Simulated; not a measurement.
**Be_i (9-fold void) in Be3N2 (P6_3/mmc), charge −1**

Wanted: the geometry of Be_i (9-fold void) at charge −1 in Be3N2 (P6_3/mmc), and the states that it brings. We take a cell of 120 host atoms with 1 Be put in.

Program: an electronic-structure code. Level of theory: plane-wave PAW DFT, PBEsol; relaxation and single points of a defect supercell at fixed charge in a uniform background. Results are calculated unless marked as measured.

## 1. Set-up

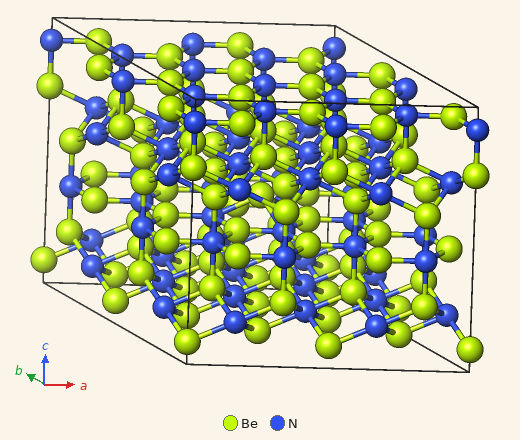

The starting structure, seen slightly off an axis (beryllium green, nitrogen blue). Some periodic images of atoms are drawn too.

The cell holds 121 atoms: 73 Be and 48 N. Cell: a = 9.829 Å, b = 9.829 Å, c = 9.710 Å, α = 90.0°, β = 90.0°, γ = 120.0°. It derives from Be3N2 (space group P6_3/mmc). Nearest the centre at fractional (0.500, 0.833, 0.836): Be121 at 0.00 Å, N118 at 1.84 Å, Be107 at 1.84 Å, Be48 at 1.84 Å, N60 at 1.84 Å, N89 at 1.84 Å, Be76 at 1.84 Å, Be97 at 1.84 Å. The cell carries charge −1.

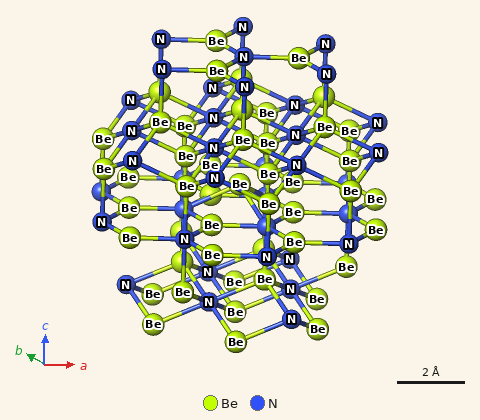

The atoms within 5 Å of the centre.

Known beforehand: the electronic dielectric constant, (4.54, 4.54, 5.47), and the static one, (11.71, 11.71, 32.82), from a response run on this crystal (DFPT, PBEsol) at that run's own cell.

The cell's shortest repeat is 9.7 Å.

Spin is on, and the cell's moment is fixed at 1 μB.

## 2. Relaxation, PBEsol

Each atom starts 0.05 Å or so off its site in a random direction: a symmetric start keeps its symmetry, and would miss off-centre moves and Jahn–Teller distortions. Forces are taken at one point at (¼, ¼, ¼). The cell holds 1 electron more than the neutral one, with a uniform background that keeps it neutral on the whole. The electron count is odd, so at least one spin is unpaired; this run locks the moment at 1 μB.

The input, qm1_M1.relax/input.yaml:

```yaml
crystal:
  lattice:
    - [8.51188336, 4.91433815, 0.0]
    - [-8.51188336, 4.91433815, 0.0]
    - [0.0, 0.0, 9.71005664]
  atoms:
    - { symbol: Be, position: [0.0, 0.33333333, 0.07824696] }
    - { symbol: Be, position: [0.16666667, 0.16666667, 0.07824696] }
    - { symbol: Be, position: [0.33333333, 0.0, 0.07824696] }
    - { symbol: Be, position: [0.0, 0.16666667, 0.57824696] }
    - { symbol: Be, position: [0.16666667, 0.0, 0.57824696] }
    - { symbol: Be, position: [0.33333333, 0.33333333, 0.57824696] }
    - { symbol: Be, position: [0.0, 0.16666667, 0.92175304] }
    - { symbol: Be, position: [0.16666667, 0.0, 0.92175304] }
    - { symbol: Be, position: [0.33333333, 0.33333333, 0.92175304] }
    - { symbol: Be, position: [0.0, 0.33333333, 0.42175304] }
    - { symbol: Be, position: [0.16666667, 0.16666667, 0.42175304] }
    - { symbol: Be, position: [0.33333333, 0.0, 0.42175304] }
    - { symbol: Be, position: [0.0, 0.0, 0.25] }
    - { symbol: Be, position: [0.16666667, 0.33333333, 0.25] }
    - { symbol: Be, position: [0.33333333, 0.16666667, 0.25] }
    - { symbol: Be, position: [0.0, 0.0, 0.75] }
    - { symbol: Be, position: [0.16666667, 0.33333333, 0.75] }
    - { symbol: Be, position: [0.33333333, 0.16666667, 0.75] }
    - { symbol: "N", position: [0.0, 0.0, 0.0] }
    - { symbol: "N", position: [0.16666667, 0.33333333, 0.0] }
    - { symbol: "N", position: [0.33333333, 0.16666667, 0.0] }
    - { symbol: "N", position: [0.0, 0.0, 0.5] }
    - { symbol: "N", position: [0.16666667, 0.33333333, 0.5] }
    - { symbol: "N", position: [0.33333333, 0.16666667, 0.5] }
    - { symbol: "N", position: [0.0, 0.33333333, 0.25] }
    - { symbol: "N", position: [0.16666667, 0.16666667, 0.25] }
    - { symbol: "N", position: [0.33333333, 0.0, 0.25] }
    - { symbol: "N", position: [0.0, 0.16666667, 0.75] }
    - { symbol: "N", position: [0.16666667, 0.0, 0.75] }
    - { symbol: "N", position: [0.33333333, 0.33333333, 0.75] }
    - { symbol: Be, position: [0.0, 0.83333333, 0.07824696] }
    - { symbol: Be, position: [0.16666667, 0.66666667, 0.07824696] }
    - { symbol: Be, position: [0.33333333, 0.5, 0.07824696] }
    - { symbol: Be, position: [0.0, 0.66666667, 0.57824696] }
    - { symbol: Be, position: [0.16666667, 0.5, 0.57824696] }
    - { symbol: Be, position: [0.33333333, 0.83333333, 0.57824696] }
    - { symbol: Be, position: [0.0, 0.66666667, 0.92175304] }
    - { symbol: Be, position: [0.16666667, 0.5, 0.92175304] }
    - { symbol: Be, position: [0.33333333, 0.83333333, 0.92175304] }
    - { symbol: Be, position: [0.0, 0.83333333, 0.42175304] }
    - { symbol: Be, position: [0.16666667, 0.66666667, 0.42175304] }
    - { symbol: Be, position: [0.33333333, 0.5, 0.42175304] }
    - { symbol: Be, position: [0.0, 0.5, 0.25] }
    - { symbol: Be, position: [0.16666667, 0.83333333, 0.25] }
    - { symbol: Be, position: [0.33333333, 0.66666667, 0.25] }
    - { symbol: Be, position: [0.0, 0.5, 0.75] }
    - { symbol: Be, position: [0.16666667, 0.83333333, 0.75] }
    - { symbol: Be, position: [0.33333333, 0.66666667, 0.75] }
    - { symbol: "N", position: [0.0, 0.5, 0.0] }
    - { symbol: "N", position: [0.16666667, 0.83333333, 0.0] }
    - { symbol: "N", position: [0.33333333, 0.66666667, 0.0] }
    - { symbol: "N", position: [0.0, 0.5, 0.5] }
    - { symbol: "N", position: [0.16666667, 0.83333333, 0.5] }
    - { symbol: "N", position: [0.33333333, 0.66666667, 0.5] }
    - { symbol: "N", position: [0.0, 0.83333333, 0.25] }
    - { symbol: "N", position: [0.16666667, 0.66666667, 0.25] }
    - { symbol: "N", position: [0.33333333, 0.5, 0.25] }
    - { symbol: "N", position: [0.0, 0.66666667, 0.75] }
    - { symbol: "N", position: [0.16666667, 0.5, 0.75] }
    - { symbol: "N", position: [0.33333333, 0.83333333, 0.75] }
    - { symbol: Be, position: [0.5, 0.33333333, 0.07824696] }
    - { symbol: Be, position: [0.66666667, 0.16666667, 0.07824696] }
    - { symbol: Be, position: [0.83333333, 0.0, 0.07824696] }
    - { symbol: Be, position: [0.5, 0.16666667, 0.57824696] }
    - { symbol: Be, position: [0.66666667, 0.0, 0.57824696] }
    - { symbol: Be, position: [0.83333333, 0.33333333, 0.57824696] }
    - { symbol: Be, position: [0.5, 0.16666667, 0.92175304] }
    - { symbol: Be, position: [0.66666667, 0.0, 0.92175304] }
    - { symbol: Be, position: [0.83333333, 0.33333333, 0.92175304] }
    - { symbol: Be, position: [0.5, 0.33333333, 0.42175304] }
    - { symbol: Be, position: [0.66666667, 0.16666667, 0.42175304] }
    - { symbol: Be, position: [0.83333333, 0.0, 0.42175304] }
    - { symbol: Be, position: [0.5, 0.0, 0.25] }
    - { symbol: Be, position: [0.66666667, 0.33333333, 0.25] }
    - { symbol: Be, position: [0.83333333, 0.16666667, 0.25] }
    - { symbol: Be, position: [0.5, 0.0, 0.75] }
    - { symbol: Be, position: [0.66666667, 0.33333333, 0.75] }
    - { symbol: Be, position: [0.83333333, 0.16666667, 0.75] }
    - { symbol: "N", position: [0.5, 0.0, 0.0] }
    - { symbol: "N", position: [0.66666667, 0.33333333, 0.0] }
    - { symbol: "N", position: [0.83333333, 0.16666667, 0.0] }
    - { symbol: "N", position: [0.5, 0.0, 0.5] }
    - { symbol: "N", position: [0.66666667, 0.33333333, 0.5] }
    - { symbol: "N", position: [0.83333333, 0.16666667, 0.5] }
    - { symbol: "N", position: [0.5, 0.33333333, 0.25] }
    - { symbol: "N", position: [0.66666667, 0.16666667, 0.25] }
    - { symbol: "N", position: [0.83333333, 0.0, 0.25] }
    - { symbol: "N", position: [0.5, 0.16666667, 0.75] }
    - { symbol: "N", position: [0.66666667, 0.0, 0.75] }
    - { symbol: "N", position: [0.83333333, 0.33333333, 0.75] }
    - { symbol: Be, position: [0.5, 0.83333333, 0.07824696] }
    - { symbol: Be, position: [0.66666667, 0.66666667, 0.07824696] }
    - { symbol: Be, position: [0.83333333, 0.5, 0.07824696] }
    - { symbol: Be, position: [0.5, 0.66666667, 0.57824696] }
    - { symbol: Be, position: [0.66666667, 0.5, 0.57824696] }
    - { symbol: Be, position: [0.83333333, 0.83333333, 0.57824696] }
    - { symbol: Be, position: [0.5, 0.66666667, 0.92175304] }
    - { symbol: Be, position: [0.66666667, 0.5, 0.92175304] }
    - { symbol: Be, position: [0.83333333, 0.83333333, 0.92175304] }
    - { symbol: Be, position: [0.5, 0.83333333, 0.42175304] }
    - { symbol: Be, position: [0.66666667, 0.66666667, 0.42175304] }
    - { symbol: Be, position: [0.83333333, 0.5, 0.42175304] }
    - { symbol: Be, position: [0.5, 0.5, 0.25] }
    - { symbol: Be, position: [0.66666667, 0.83333333, 0.25] }
    - { symbol: Be, position: [0.83333333, 0.66666667, 0.25] }
    - { symbol: Be, position: [0.5, 0.5, 0.75] }
    - { symbol: Be, position: [0.66666667, 0.83333333, 0.75] }
    - { symbol: Be, position: [0.83333333, 0.66666667, 0.75] }
    - { symbol: "N", position: [0.5, 0.5, 0.0] }
    - { symbol: "N", position: [0.66666667, 0.83333333, 0.0] }
    - { symbol: "N", position: [0.83333333, 0.66666667, 0.0] }
    - { symbol: "N", position: [0.5, 0.5, 0.5] }
    - { symbol: "N", position: [0.66666667, 0.83333333, 0.5] }
    - { symbol: "N", position: [0.83333333, 0.66666667, 0.5] }
    - { symbol: "N", position: [0.5, 0.83333333, 0.25] }
    - { symbol: "N", position: [0.66666667, 0.66666667, 0.25] }
    - { symbol: "N", position: [0.83333333, 0.5, 0.25] }
    - { symbol: "N", position: [0.5, 0.66666667, 0.75] }
    - { symbol: "N", position: [0.66666667, 0.5, 0.75] }
    - { symbol: "N", position: [0.83333333, 0.83333333, 0.75] }
    - { symbol: Be, position: [0.5, 0.833333, 0.835757] }
  host:
    repeats: [2, 2, 1]
    atoms:
      - { symbol: Be, position: [0.0, 0.66666667, 0.07824696] }
      - { symbol: Be, position: [0.33333333, 0.33333333, 0.07824696] }
      # ... 28 more atoms of the perfect host
total_charge: -1
basis:
  ecutwfc: 420
  xc_grid: 2
hamiltonian:
  xc: pbesol
kpoints:
  mp_grid: { grid: [1, 1, 1], shift: [0.25, 0.25, 0.25] }
magnetization:
  spin_polarized: true
  initial_magnetization: 1
  spin_locking: { lock_magnetization: hard }
scf:
  occupations: { method: fixed }
  max_iter: 80
output:
  forces: true
  charged_corrections:
    epsilon: [4.54, 4.54, 5.47]
    static_epsilon: [11.71, 11.71, 32.82]
    defect_position: [0.5, 0.833333, 0.835757]
relax:
  f_tol: 0.02
  max_steps: 80
  random_displacement: { amplitude: 0.05, seed: 5309 }
checkpoint:
  write: "../qm1_M1.relax.run"
  compress: false
  write_wavefunctions: true
  write_every: 100000
```

Command:

```bash
$ dft run input.yaml --threads 4 --pin off --max-ram 7536MiB --backend cpu --events-out ev --progress --plain --runs-dir out
```

Numbers of over 12 decimals in the logs are rounded to 6 here.

Output:

```text
[... repeated set-up lines and file paths are left out, and long positions are rounded to six places ...]
Engine: dft, aarch64-unknown-linux-gnu
Pseudopotentials: kind: paw
Pseudopotential: Be, paw, valence charge 2, recommended cutoff 420 eV (normal), Be.paw
Pseudopotential: N, paw, valence charge 5, recommended cutoff 420 eV (normal), N.paw
Functional definition: PBEsol
  exchange = pbesol_x
  correlation = pbesol_c
Crystal: 121 atoms, lattice volume = 812.349 Å³
Basis set: ecut = 420 eV, 15933 PW (Γ), exchange–correlation on 144×144×144 points (8 copies of the dense FFT grid, shifted against one another)
Bands: 315, of which v1, the nominal top of the filled ones, is band 194 counted from 1 (193 counted from 0)
Symmetry: 1 space group operations
k-points: 1
Non-local potential: Be, projectors of the file, l = 0: 2, l = 1: 2, l = 2: 1
Non-local potential: N, projectors of the file, l = 0: 2, l = 1: 2, l = 2: 1
PAW form: soft (Blöchl's): semilocal exchange-correlation on the pseudo side does not see the compensation charge
PAW frozen core: Be, regenerated for the run's functional, and the local potential with it (the file was generated under x = pbe(κ = 0.804, μ = 0.219515), c = pbe(β = 0.066725))
PAW frozen core: N, regenerated for the run's functional, and the local potential with it (the file was generated under x = pbe(κ = 0.804, μ = 0.219515), c = pbe(β = 0.066725))
PAW one-centre angular grid: Be, 110 points (default); XC on 64 Gauss nodes
PAW one-centre angular grid: N, 110 points (default); XC on 64 Gauss nodes
Initial density: superposition of atomic densities (chi_scale 0.1, normalization cell, long waves kept (reshape's long-wave potential 0.15 eV rms))
Starting moments: Σ|m| = 1 μB on 121 of 121 sites
Initial wavefunctions: pseudopotential atomic-orbital guess
Functional: x = pbesol(κ = 0.804, μ = 0.123457), c = pbesol(β = 0.046)
SCF iter   1: F=—  HF=-24912.180705 eV  |F-HF|=—  |Δ(HF+E_count)|=         —  Δρ=5.72e-2 (↑5.72e-2 ↓5.72e-2)  dr2=1.29e2  dr2_m=5.20e-2  M=1.000 μB ∫|m|=1.000 μB  β_m=0.30  ethr=3.10e-3  ⟨swp⟩=6.0  Hψ=2354  notcnv=0  defer=234
preconditioner: auto → Resta (q_TF=auto, 2.411 Å⁻¹)  ε∞=3.5  [insulator: Δε(μ)=0.287 eV  Ē_g=16.337 eV  n_scr=198 (ndim 8)  ℏωp=25.6 eV  f_vac=0.000  ε∞_Penn≈3.5]
spin=Collinear: Resta preconditioning applied to the charge; magnetization (m = ρ↑ − ρ↓) channel mixes plain (no charge-response kernel on spin).
SCF iter   2: F=—  HF=-24882.917013 eV  |F-HF|=—  |Δ(HF+E_count)|=    2.93e1  Δρ=3.01e-2 (↑2.97e-2 ↓3.01e-2)  dr2=3.47e1  dr2_m=7.01e-3  M=1.000 μB ∫|m|=1.005 μB  β_m=0.45  ethr=3.10e-3  ⟨swp⟩=3.0  Hψ=1035  notcnv=0  defer=239
SCF iter   3: F=—  HF=-24873.852141 eV  |F-HF|=—  |Δ(HF+E_count)|=    9.06e0  Δρ=1.20e-2 (↑1.19e-2 ↓1.20e-2)  dr2=2.93e0  dr2_m=1.22e-3  M=1.000 μB ∫|m|=1.035 μB  β_m=0.71  ethr=3.10e-3  ⟨swp⟩=3.0  Hψ=800  notcnv=0  defer=238
SCF iter   4: F=—  HF=-24873.392692 eV  |F-HF|=—  |Δ(HF+E_count)|=   4.59e-1  Δρ=2.11e-3 (↑2.08e-3 ↓2.11e-3)  dr2=2.00e-1  dr2_m=4.13e-4  M=1.000 μB ∫|m|=1.076 μB  β_m=0.64  ethr=7.57e-4  ⟨swp⟩=2.0  Hψ=652  notcnv=0  defer=239
SCF iter   5: F=—  HF=-24873.363070 eV  |F-HF|=—  |Δ(HF+E_count)|=   2.96e-2  Δρ=6.84e-4 (↑6.84e-4 ↓6.77e-4)  dr2=1.42e-2  dr2_m=1.25e-4  M=1.000 μB ∫|m|=1.084 μB  β_m=0.75  ethr=5.17e-5  ⟨swp⟩=3.5  Hψ=763  notcnv=0  defer=239
SCF iter   6: F=—  HF=-24873.365562 eV  |F-HF|=—  |Δ(HF+E_count)|=   2.49e-3  Δρ=2.95e-4 (↑2.95e-4 ↓2.86e-4)  dr2=2.97e-3  dr2_m=1.68e-5  M=1.000 μB ∫|m|=1.089 μB  β_m=0.76  ethr=3.67e-6  ⟨swp⟩=3.0  Hψ=793  notcnv=0  defer=239
SCF iter   7: F=—  HF=-24873.365571 eV  |F-HF|=—  |Δ(HF+E_count)|=   9.19e-6  Δρ=1.47e-4 (↑1.47e-4 ↓1.33e-4)  dr2=8.82e-4  dr2_m=3.32e-6  M=1.000 μB ∫|m|=1.091 μB  β_m=0.68  ethr=7.66e-7  ⟨swp⟩=2.0  Hψ=1010  notcnv=0  defer=239
[...]
NSCF: frozen V_eff on 1 k-points
[...]
SCF converged after 5 iterations
Magnetization: 1.0000 μB (194.0000 up, 193.0000 down)
Absolute magnetization: 1.0874 μB (∫|ρ↑−ρ↓|, with the PAW one-centre terms)
Spin contamination: 0.0005 ħ² per cell (⟨S²⟩ above its minimum at these occupations)
Per-site moments (μB) at R_I (Å): [(0.000917599, 0.687327), (0.00183628, 0.685063), (0.000623782, 0.695857), [... 118 left out ...]
Free energy (F): -24880.368432 eV
Harris-Foulkes:  -24880.368432 eV  (|F-HF|=8.18e-9)
Internal energy: -24880.368432 eV  (E = F + TS)
E sigma→0 (E₀):  -24880.368432 eV
Fermi energy:    12.234163 (↑ 12.234163, ↓ 9.963427) eV
--- Per-component energies (eV) ---
  E_band       = 710.917190
  E_kinetic    = 8036.746004
  E_local      = -9731.313279  (includes V_loc(G=0)·N_el)
  E_nonlocal   = 2529.398176
  E_hartree    = 3100.352122
  E_xc         = -4374.574165
  E_vxc        = -5279.430972  (∫ρ·V_xc dr)
  E_paw        = -10080.165122  (= ΣΔE_a)
  E_vpaw       = -1045.191382  (= ΣTr[D̂ρ^β])
  E_aug_tail   = 0.004625  (compensation charges beyond the density's cutoff)
  E_ewald      = -14362.861324
  E_core_change = 2.044531  (= ΣΔE_core)
  E_smearing   = -0.000000  (= −TS)
  E_closure    = -0.000000  (closes the sum)
  E_deformation_potential = -18.855870  (in the stress; not in F)
  Σ components = -24880.368432   (vs F -24880.368432, Δ=0.00e0)
--- Forces (eV/Å), atoms counted from 1 ---
  atom   1  Be    -0.00023881     0.00057380     0.00328776
  atom   2  Be     0.00140008    -0.00079740     0.00067207
  [... 36 atoms left out ...]
  atom  39  Be     0.00586678     0.00571955    -0.00418868
  [... 8 atoms left out ...]
  atom  48  Be     0.00069612    -0.00026741    -0.00260174
  [... 11 atoms left out ...]
  atom  60  N     -0.00209409    -0.00109782     0.00120292
  [... 7 atoms left out ...]
  atom  68  Be     0.00007251    -0.00847163    -0.00465917
  [... 7 atoms left out ...]
  atom  76  Be    -0.00229489     0.00247710     0.00377945
  [... 12 atoms left out ...]
  atom  89  N     -0.00073816     0.00489603    -0.00069879
  [... 7 atoms left out ...]
  atom  97  Be    -0.00631381     0.00531897    -0.00459519
  [... 9 atoms left out ...]
  atom 107  Be     0.00250452     0.00179983     0.00428111
  [... 10 atoms left out ...]
  atom 118  N      0.00177940    -0.00175912     0.00126165
  [... 2 atoms left out ...]
  atom 121  Be     0.00241449    -0.00362615     0.01485803
  max |Σ_I F_I| component: 1.16e-5 eV/Å
--- Charged-cell corrections in eV (Makov–Payne, q = -1.000 e, ε = [11.710, 11.710, 32.820]) ---
  F (periodic)     = -24880.368432  (uncorrected; the corrections below are reported, never added to it)
  E_corr1          = +0.124288  (monopole, q²α_M/2ε̄L, of the cell on which ε is isotropic)
  F Makov-Payne    = -24880.244145  (F + E_corr1; no measured alignment; for a localised charge, not one spread in a band: unchecked)
  no potential alignment in this run, which stands beside a crystal: run the host's input off dft write-host-input, and read the two finished runs by dft place-levels (neither reads a slab, a wire or a sheet, whose cell leaves a vacuum)
--- Band table (eV) ---
  k-point 0 ↑: bands = ["-8.3155", "-8.0027", "-7.8701", "-7.8219", [... 307 left out ...] "19.5826", "19.6827", "19.7518", "19.7649"]
  k-point 0 ↓: bands = ["-8.3013", "-7.9889", "-7.8560", "-7.8091", [... 307 left out ...] "19.6113", "19.7050", "19.7785", "19.7883"]
--- Relaxed structure (13 steps of the walk, 12 accepted, 0 SCFs on fresh bases) ---
  F+E_penalty+E_count = -24880.36843242 eV   max|allowed force component| = 1.486e-2 eV/Å
  atoms:
    - { symbol: Be, position: [0.001137, 0.334313, 0.078034] }
    - { symbol: Be, position: [0.167412, 0.167112, 0.079253] }
    [... 36 atoms left out ...]
    - { symbol: Be, position: [0.371908, 0.832949, 0.919850] }
    [... 8 atoms left out ...]
    - { symbol: Be, position: [0.317416, 0.650567, 0.705589] }
    [... 11 atoms left out ...]
    - { symbol: N, position: [0.336760, 0.832458, 0.741990] }
    [... 7 atoms left out ...]
    - { symbol: Be, position: [0.627829, -0.039024, 0.919484] }
    [... 7 atoms left out ...]
    - { symbol: Be, position: [0.498583, 0.014376, 0.703864] }
    [... 12 atoms left out ...]
    - { symbol: N, position: [0.661811, -0.005035, 0.741548] }
    [... 7 atoms left out ...]
    - { symbol: Be, position: [0.499817, 0.705042, 0.919842] }
    [... 9 atoms left out ...]
    - { symbol: Be, position: [0.681213, 0.831740, 0.703844] }
    [... 10 atoms left out ...]
    - { symbol: N, position: [0.499308, 0.669916, 0.741960] }
    [... 2 atoms left out ...]
    - { symbol: Be, position: [0.499491, 0.832654, 0.774607] }
```

The job ended after 5.4 min (4 threads of Arm Neoverse V1, shared host; peak memory 3 GiB).

[end of part 1 of 2]

[Logs are printed without paths, hosts, clocks, repeated set-up lines and the standing remarks that a program may print on its own settings, such as how far it seeks lower states.]

[Hosts, paths, dates, database ids (printed as entryN), source tags and the programs' standing remarks are cut or masked in the printed files.]

[A defect's name tells the site on which it was built; relaxed atoms can leave that site.]

[For some hosts the program warned that the k-mesh of the response run may be too coarse for force constants and the static dielectric constant; such warnings are not shown here.]
